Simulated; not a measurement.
# MnSb: convergence and level of theory in optics, part 2 of 2

How far do the settings move the optical read-outs of MnSb? The cell comes from an older database entry, whose edges can differ from later determinations, mostly by under a per cent.

DFT, PBE, plane-wave PAW, default files, scalar-relativistic, independent-particle optical response without local fields.

So far. Step 3 (Functional LDA): The conductivity's main peak above 1 eV goes from 4.24 to 3.88 eV, the Drude plasma energy along the first axis goes from 4.73 to 4.65 eV and the centre of weight of the strongest loss peak stays at 16.3 eV, at about the same cost.

The database entry behind the starting cell differs from later determinations by our own check (a about 0.5 % long), so it need not match the best structure at ambient conditions.

## (5) Spin-orbit coupling

Spin-orbit coupling splits p, d and f bands, most on heavy atoms, and doubles the states to solve for.

This step: DFT, PBE, plane-wave PAW, default files, with spin-orbit coupling, independent-particle optical response without local fields.

Input file input.yaml:

```yaml
crystal:
  lattice:
    - [4.15, 0.0, 0.0]
    - [-2.075, 3.5940054257, 0.0]
    - [0.0, 0.0, 5.78]
  atoms:
    - { symbol: Sb, position: [0.6666666667, 0.3333333333, 0.75] }
    - { symbol: Sb, position: [0.3333333333, 0.6666666667, 0.25] }
    - { symbol: Mn, position: [0.0, 0.0, 0.5], spin: 4.0, spin_axis: [0.0, 0.0, 1.0] }
    - { symbol: Mn, position: [0.0, 0.0, 0.0], spin: 4.0, spin_axis: [0.0, 0.0, 1.0] }
magnetization:
  noncollinear: true
  spin_orbit: true
kpoints:
  mp_grid: { grid: [8, 8, 5] }
scf:
  occupations: { method: fermi_dirac, width: 0.05 }
hamiltonian:
  xc: pbe
  pseudopotentials: { kind: paw_fr }
output:
  optics:
    e_range: [0, 20]
    de: 0.05
    sigma: 0.1
    drude_damping: 0.05
    nscf_kmesh: { grid: [9, 9, 6] }
    bands: { spectra_wanted_up_to: 20 }
```

Launch:

```console
$ dft run input.yaml --threads 4 --pin off --max-ram 8192MiB --backend cpu --events-out ev --progress --plain --runs-dir out
```

Numbers of over 12 decimals in the logs are rounded to 6 here.

The log of the run:

```text
Warning: scf.convergence.dr2_threshold = 1e-7 eV is looser than 1e-11 eV, the default for `output.optics` on PAW and all-electron files: empty levels that such a close leaves unsettled move lines of the spectra; set scf.convergence.dr2_threshold to the tightest value that every SCF of the run reaches
Engine: dft, x86_64-unknown-linux-gnu
Pseudopotentials: kind: paw_fr
Pseudopotential: Sb, paw_fr, valence charge 15, recommended cutoff 420 eV (normal), Sb.paw#standard-fr
Pseudopotential: Mn, paw_fr, valence charge 15, recommended cutoff 420 eV (normal), Mn.paw#standard-fr
Functional definition: PBE
  parameter kappa = 0.804
  parameter beta = 0.066725
  exchange = pbe_x(kappa = kappa, mu = beta*pi^2/3)
  correlation = pbe_c(beta = beta)
Crystal: 4 atoms, lattice volume = 86.209 Å³
Basis set: ecut = 420 eV, 1657 PW (Γ)
Bands: 72, of which v1, the nominal top of the filled ones, is band 60 counted from 1 (59 counted from 0)
Symmetry: 12 space group operations + 12 with time reversal
Magnetic group: BNS 194.270 (UNI 1500), of the structure as read, at distance tolerance 4.4e-5 Å
k-points: 30 of 320 (time reversal used)
Projection manifold: j_resolved (fully-relativistic pseudo-atomic orbitals)
Non-local potential: Sb, projectors of the file, l = 0: 2, l = 1: 4, l = 2: 4, l = 3: 4
Non-local potential: Mn, projectors of the file, l = 0: 3, l = 1: 4, l = 2: 6, l = 3: 2
PAW form: soft (Blöchl's): semilocal exchange-correlation on the pseudo side does not see the compensation charge
PAW one-centre angular grid: Sb, 590 points (default); XC on 96 Gauss nodes
PAW one-centre angular grid: Mn, 590 points (default); XC on 64 Gauss nodes
Initial density: superposition of atomic densities (chi_scale 0.1, normalization cell)
Starting moments: Σ|m| = 8 μB on 2 of 4 sites
Initial wavefunctions: pseudopotential atomic-orbital guess
Functional: x = pbe(κ = 0.804, μ = 0.219515), c = pbe(β = 0.066725)
SCF iter   1: F=—  HF=-20771.861759 eV  |F-HF|=—  |Δ(HF+E_count)|=         —  Δρ=7.38e-2  dr2=6.21e0  dr2_m=7.32e-1  ethr=3.10e-3  |M|=6.35e0 ∫|m|=7.02e0 μB  |m|>n=0.0e0 m-floor=0.0e0 τ_xc=6.0e-15 mc-row=0.0e0  β_m=0.30  ⟨swp⟩=8.9  Hψ=10692  notcnv=0  defer=3
preconditioner: auto → Kerker (q_TF=auto, 2.568 Å⁻¹)  [metal: Δε(μ)=0.015 eV  Ē_g=5.128 eV  σ=0.050 eV  W_gap=0.07  n_scr=22 (ndim 8)  ℏωp=19.6 eV  f_vac=0.000  D(μ)=3.17/eV (n_scr^D=22)]
spin=Noncollinear: Kerker preconditioning applied to the charge; magnetization (m_x, m_y, m_z) channels mix plain (no charge-response kernel on spin).
SCF iter   2: F=—  HF=-20771.555262 eV  |F-HF|=—  |Δ(HF+E_count)|=   3.06e-1  Δρ=3.85e-2  dr2=4.67e-1  dr2_m=2.93e-1  ethr=3.10e-3  |M|=6.71e0 ∫|m|=7.36e0 μB  |m|>n=0.0e0 m-floor=0.0e0 τ_xc=2.5e-3 mc-row=0.0e0  β_m=0.30  ⟨swp⟩=3.0  Hψ=3582  notcnv=0  defer=28
SCF iter   3: F=—  HF=-20771.661656 eV  |F-HF|=—  |Δ(HF+E_count)|=   1.06e-1  Δρ=2.73e-2  dr2=3.27e-1  dr2_m=1.47e-1  ethr=7.79e-4  |M|=6.69e0 ∫|m|=7.39e0 μB  |m|>n=0.0e0 m-floor=0.0e0 τ_xc=4.4e-3 mc-row=0.0e0  β_m=1.00  ⟨swp⟩=2.1  Hψ=2696  notcnv=0  defer=36
SCF iter   4: F=—  HF=-20771.794479 eV  |F-HF|=—  |Δ(HF+E_count)|=   1.33e-1  Δρ=9.82e-3  dr2=3.65e-2  dr2_m=1.91e-2  ethr=5.46e-4  |M|=6.83e0 ∫|m|=7.64e0 μB  |m|>n=0.0e0 m-floor=0.0e0 τ_xc=5.9e-3 mc-row=0.0e0  β_m=1.00  ⟨swp⟩=3.1  Hψ=4465  notcnv=0  defer=36
SCF iter   5: F=—  HF=-20771.769217 eV  |F-HF|=—  |Δ(HF+E_count)|=   2.53e-2  Δρ=3.86e-3  dr2=1.79e-2  dr2_m=1.42e-4  ethr=6.08e-5  |M|=6.84e0 ∫|m|=7.68e0 μB  |m|>n=0.0e0 m-floor=0.0e0 τ_xc=7.7e-3 mc-row=0.0e0  β_m=1.00  ⟨swp⟩=2.7  Hψ=4164  notcnv=0  defer=40
SCF iter   6: F=—  HF=-20771.772073 eV  |F-HF|=—  |Δ(HF+E_count)|=   2.86e-3  Δρ=3.25e-3  dr2=9.02e-3  dr2_m=4.70e-4  ethr=2.99e-5  |M|=6.80e0 ∫|m|=7.65e0 μB  |m|>n=0.0e0 m-floor=0.0e0 τ_xc=8.8e-3 mc-row=0.0e0  β_m=0.30  ⟨swp⟩=2.0  Hψ=3760  notcnv=0  defer=40
Mixer restart at iter 6: flushing history
spin-set hold released at iteration 6 (site moments contracting): the magnetisation degrees of freedom join the quasi-Newton model from the next iteration; the mixer history was flushed
SCF iter   7: F=—  HF=-20771.773284 eV  |F-HF|=—  |Δ(HF+E_count)|=   1.21e-3  Δρ=1.64e-3  dr2=1.40e-3  dr2_m=5.45e-4  ethr=1.50e-5  |M|=6.80e0 ∫|m|=7.65e0 μB  |m|>n=0.0e0 m-floor=0.0e0 τ_xc=9.7e-3 mc-row=0.0e0  β_m=0.59  ⟨swp⟩=2.0  Hψ=2862  notcnv=0  defer=41
SCF iter   8: F=—  HF=-20771.776843 eV  |F-HF|=—  |Δ(HF+E_count)|=   3.56e-3  Δρ=3.30e-3  dr2=9.32e-3  dr2_m=2.56e-4  ethr=2.33e-6  |M|=6.77e0 ∫|m|=7.62e0 μB  |m|>n=0.0e0 m-floor=0.0e0 τ_xc=1.2e-2 mc-row=0.0e0  β_m=0.51  ⟨swp⟩=2.0  Hψ=4235  notcnv=0  defer=41
SCF iter   9: F=—  HF=-20771.775775 eV  |F-HF|=—  |Δ(HF+E_count)|=   1.07e-3  Δρ=9.79e-4  dr2=1.34e-4  dr2_m=1.91e-4  ethr=2.33e-6  |M|=6.78e0 ∫|m|=7.62e0 μB  |m|>n=0.0e0 m-floor=0.0e0 τ_xc=1.3e-2 mc-row=0.0e0  β_m=0.75  ⟨swp⟩=2.2  Hψ=4146  notcnv=0  defer=41
SCF iter  10: F=—  HF=-20771.775854 eV  |F-HF|=—  |Δ(HF+E_count)|=   7.84e-5  Δρ=1.78e-4  dr2=2.94e-5  dr2_m=4.68e-6  ethr=2.24e-7  |M|=6.77e0 ∫|m|=7.61e0 μB  |m|>n=0.0e0 m-floor=0.0e0 τ_xc=1.4e-2 mc-row=0.0e0  β_m=0.84  ⟨swp⟩=2.0  Hψ=2839  notcnv=0  defer=41
SCF iter  11: F=—  HF=-20771.775856 eV  |F-HF|=—  |Δ(HF+E_count)|=   2.63e-6  Δρ=5.62e-5  dr2=5.79e-6  dr2_m=3.86e-8  ethr=4.90e-8  |M|=6.77e0 ∫|m|=7.61e0 μB  |m|>n=0.0e0 m-floor=0.0e0 τ_xc=1.5e-2 mc-row=0.0e0  β_m=0.92  ⟨swp⟩=2.0  Hψ=2839  notcnv=0  defer=41
SCF iter  12: F=—  HF=-20771.775858 eV  |F-HF|=—  |Δ(HF+E_count)|=   1.99e-6  Δρ=5.03e-5  dr2=2.41e-6  dr2_m=1.26e-7  ethr=9.65e-9  |M|=6.77e0 ∫|m|=7.61e0 μB  |m|>n=0.0e0 m-floor=0.0e0 τ_xc=1.5e-2 mc-row=0.0e0  β_m=0.96  ⟨swp⟩=2.0  Hψ=2809  notcnv=0  defer=41
SCF iter  13: F=—  HF=-20771.775858 eV  |F-HF|=—  |Δ(HF+E_count)|=   2.07e-8  Δρ=2.49e-5  dr2=5.41e-7  dr2_m=5.58e-9  ethr=4.02e-9  |M|=6.77e0 ∫|m|=7.61e0 μB  |m|>n=0.0e0 m-floor=0.0e0 τ_xc=1.5e-2 mc-row=0.0e0  β_m=0.98  ⟨swp⟩=2.0  Hψ=2718  notcnv=0  defer=41
SCF iter  14: F=-20771.775858 eV  HF=-20771.775858 eV  |F-HF|=5.79e-8  |Δ(HF+E_count)|=   4.22e-8  Δρ=8.25e-6  dr2=6.48e-8  dr2_m=3.36e-10  ethr=1.67e-10  |M|=6.77e0 ∫|m|=7.61e0 μB  |m|>n=0.0e0 m-floor=0.0e0 τ_xc=1.5e-2 mc-row=0.0e0  ⟨swp⟩=7.8  Hψ=6382  notcnv=0
SCF 1 converged in 14 iterations: F = -20771.775858 eV  dr2 = 6.48e-8
[...]
NSCF: frozen V_eff on 48 k-points
```

Wall time 51 min (4 threads of Intel Xeon at 2.50GHz (Skylake/Cascade Lake), shared host); peak memory 4.4 GiB.

The run was cut off at the time limit after its SCF cycle had converged; no result of it is taken.

## (6) The ladder

Missteps, static runs and runs along another axis are left out of this table.

Times are for 4 threads of Intel Xeon at 2.50GHz (Skylake/Cascade Lake), shared host. The series side by side:

| no. | run | main peak of the optical conductivity above 1 eV, first axis (eV) | Drude plasma energy, first axis (eV) | centre of weight of the strongest loss peak in the window (eV) | time | memory (GiB) |
| --- | --- | --- | --- | --- | --- | --- |
| 1 | spectrum | 4.240 | 4.730 | 16.33 | 5.4 min | 2.5 |
| 2 | functional LDA | 3.875 | 4.652 | 16.32 | 5.5 min | 2.5 |
| 3 | functional r2SCAN | 5.049 | 4.867 | 16.69 | 14 min | 3.1 |

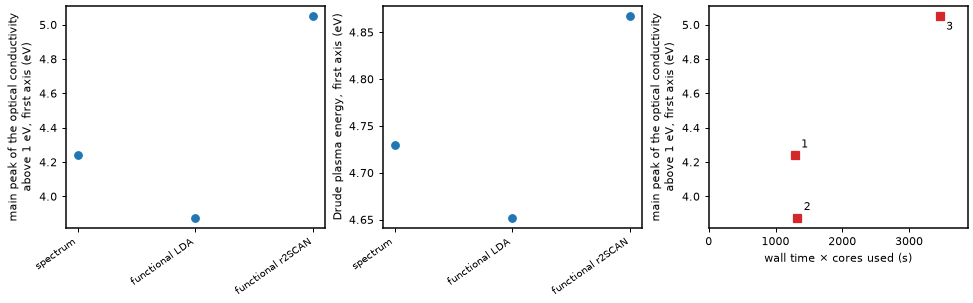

The series as plots; the last panel sets the first result against cost, with the runs numbered as in the table.

## (7) Results

```
main peak of the optical conductivity above 1 eV, first axis          : 4.24 eV
Drude plasma energy, first axis                                       : 4.73 eV
centre of weight of the strongest loss peak in the window, first axis : 16.3 eV
```

The Drude plasma energy along the first axis moves most in “functional r2SCAN” (+3 %) and “functional LDA” (-2 %). Along x the bare Drude plasma energy is 4.7 eV; Re ε first rises through zero at 2.37 eV, far lower, because interband transitions screen the carriers. Im ε is 15 there, so the loss peak at that energy is weak. In the base run ε includes the program's bounded estimate of what the bands above those summed add. The carriers' damping of 0.05 eV is typed, not computed; at 0.8 eV the carriers give 5 % of Im ε along the first axis; the rest comes from the sum over bands, which at low energy also holds close bands and the noise of the mesh. Spin-orbit coupling is left out of the base run although heavy atoms are present. The magnetic state comes from one start and need not be the lowest. The Fermi-Dirac width of 0.05 eV acts as an electron temperature of 580 K in the carriers' term. Besides steps told in other documents, this task had 1 step that ran out of time; those not told in a step above aren't shown.

[Logs are printed without paths, hosts, clocks, repeated set-up lines and the standing remarks that a program may print on its own settings, such as how far it seeks lower states.]

[Hosts, paths, dates, database ids (printed as entryN), source tags and the programs' standing remarks are cut or masked in the printed files.]
